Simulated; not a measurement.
**Li2Mg(001) (Amm2 bulk, the cell from a database of computed structures, not from a measurement, 12 atomic planes (those closer than 0.6 Å count as one), 14 Å, Li-terminated): images, spectra and barriers**

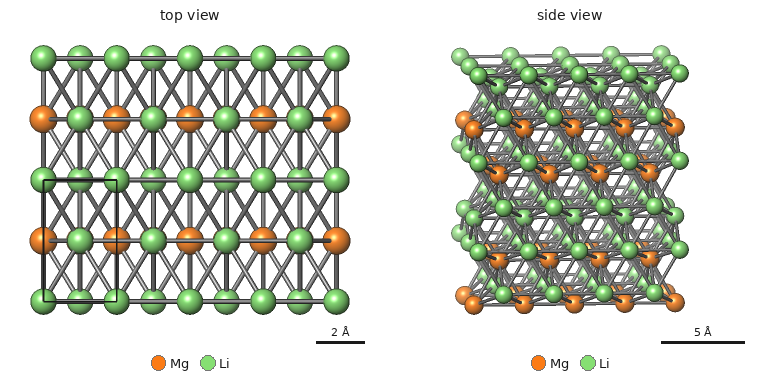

The relaxed structure from above and from the side.

These are results of DFT PBEsol, scalar-relativistic, plane waves, PAW, not measurements. Cutoff 420 eV, 19 × 12 k-points, Gaussian smearing 0.1 eV, dipole correction. The slab is a cut without reconstruction beyond its cell, at the source's lattice constants, with its lower half held fixed and the rest relaxed. No spin polarisation. The run couldn't confirm all of its levels under its output density. The run warns that the functional's potential is rough in the thin density of the vacuum, where the tip is; weak contrasts and barriers may feel it.

Tersoff–Hamann simulation (s-wave tip); biases are sample biases. Bias windows are sharp sums over the levels of the k mesh.

```
CELL_PARAMETERS angstrom
3.06688 0.00000 0.00000
0.00000 5.09176 0.00000
0.00000 0.00000 34.12404
ATOMIC_POSITIONS crystal
Mg 0.00000 0.50000 0.29305
Li 0.50000 0.00000 0.31961
Mg 0.50000 0.50000 0.37264
Li 0.00000 0.00000 0.39618
Li 0.00000 0.50000 0.44815
Li 0.50000 0.00000 0.47451
Mg 0.50000 0.50000 0.52521
Li 0.00000 0.00000 0.55517
Mg 0.00000 0.50000 0.60653
Li 0.50000 0.00000 0.63570
Li 0.50000 0.50000 0.68271
Li 0.00000 0.00000 0.71146
```

Part 1: One image

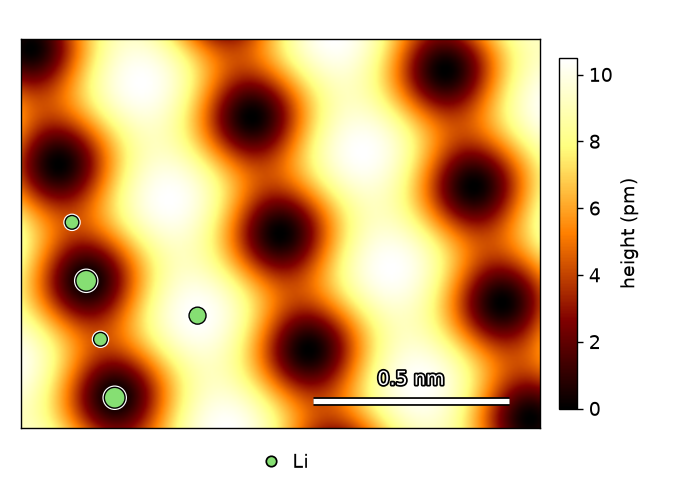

Constant-current image at a set point of 9.2 × 10⁻⁵ e/Å³ of this surface, sample bias +0.25 V. The atoms seen from above are drawn over one corner (deeper ones smaller).

**What lies under the maxima and minima of this image?**

The brightest spots lie over the Li atoms 1.0 Å below the top plane; the darkest points are over the top Li atoms. The corrugation is 10 pm at a mean tip height of 3.5 Å. So weak a contrast (10 pm) depends on the k-mesh and on the tip.

Part 2: Approach curves

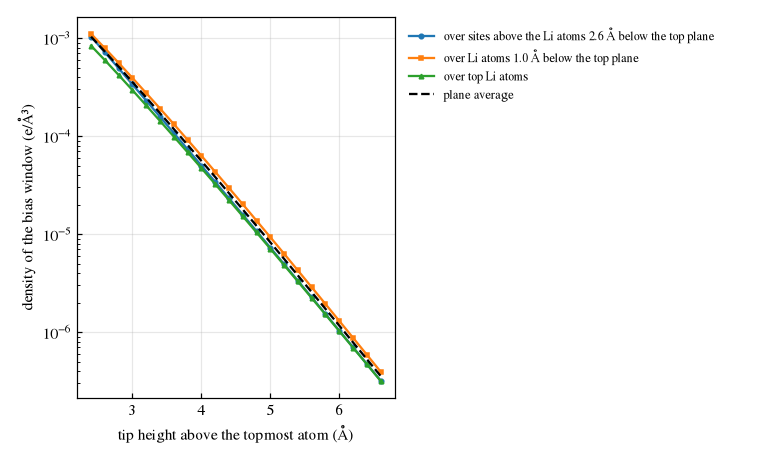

Approach curves over this surface at a sample bias of +0.50 V.

**Estimate the decay constant and the apparent barrier, and compare with the vacuum level, which the run puts 3.30 eV above zero bias.**

Near 4 Å the plane average falls as exp(−1.88 z/Å), a factor of 6.6 per ångström, which gives an apparent barrier of 3.4 eV (0.952 eV Å² times the slope squared). The upper edge of the window lies 2.80 eV under the vacuum level. The apparent barrier is above 2.80 eV. At 4 Å the 0.25 eV of states nearest the upper edge carry 35 % of the density.

Part 3: Bias series

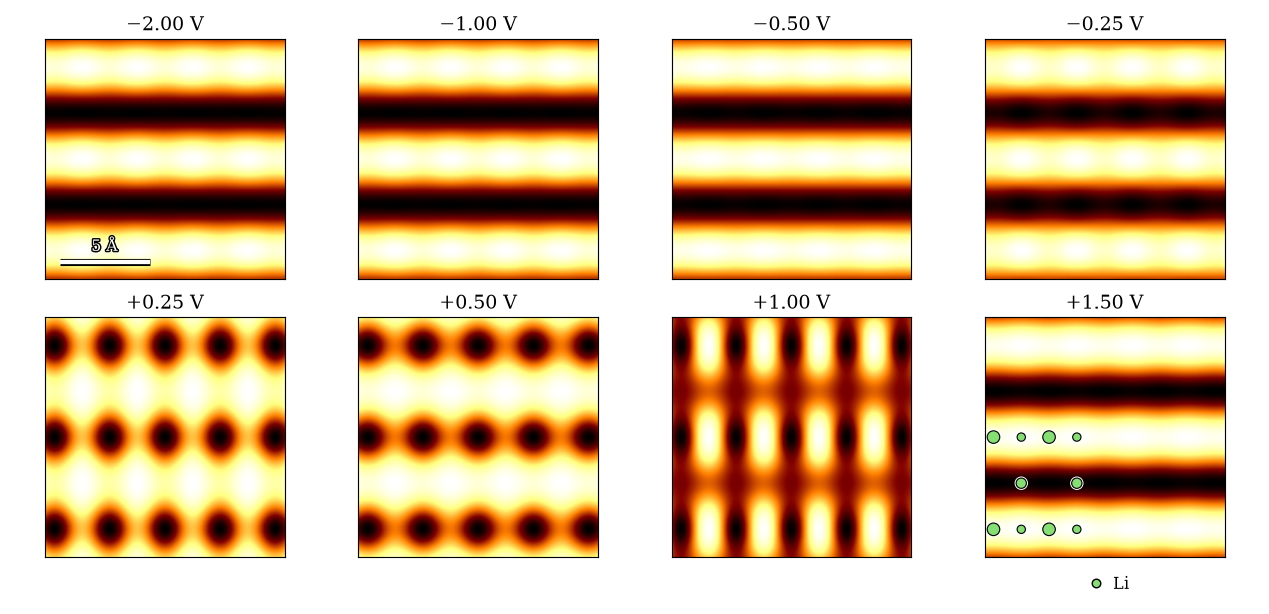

Constant-current images of this surface at 8 sample biases, each on its own colour scale; the last has the atoms seen from above drawn over one corner (deeper ones smaller).

**How do the images change with bias?**

```csv
bias,set point (e/Å³),corrugation,brightest over
−2.00 V,6.5 × 10⁻⁴,17 pm,sites above the Li atoms 2.6 Å below the top plane
−1.00 V,5.1 × 10⁻⁴,16 pm,sites above the Li atoms 2.6 Å below the top plane
−0.50 V,3.8 × 10⁻⁴,14 pm,sites above the Li atoms 2.6 Å below the top plane and top Li atoms
−0.25 V,1.5 × 10⁻⁴,8 pm,sites above the Li atoms 2.6 Å below the top plane
+0.25 V,2.3 × 10⁻⁴,10 pm,Li atoms 1.0 Å below the top plane
+0.50 V,3.6 × 10⁻⁴,16 pm,Li atoms 1.0 Å below the top plane
+1.00 V,8.9 × 10⁻⁴,9 pm,sites above the Li atoms 2.6 Å below the top plane
+1.50 V,2.2 × 10⁻³,52 pm,sites above the Li atoms 2.6 Å below the top plane and top Li atoms
```

The slab has states at the Fermi level, so this model gives a current down to small biases. Its work function (top face) is 3.30 eV.

The weakest contrasts here depend on the k mesh and on the tip.

Of two timed runs behind this (inputs of 12 atoms), the shorter took 1.9 min of wall time and the longer 4.6 min, on one thread of Arm Neoverse V1. For example: PBEsol relaxation, 1.9 min. Launch command: `dft run input.yaml --threads 1 --pin off --max-ram 2211MiB --backend cpu --events-out ev --progress --plain --runs-dir out`. The hosts were shared, so the times are rough. The program was a development build.
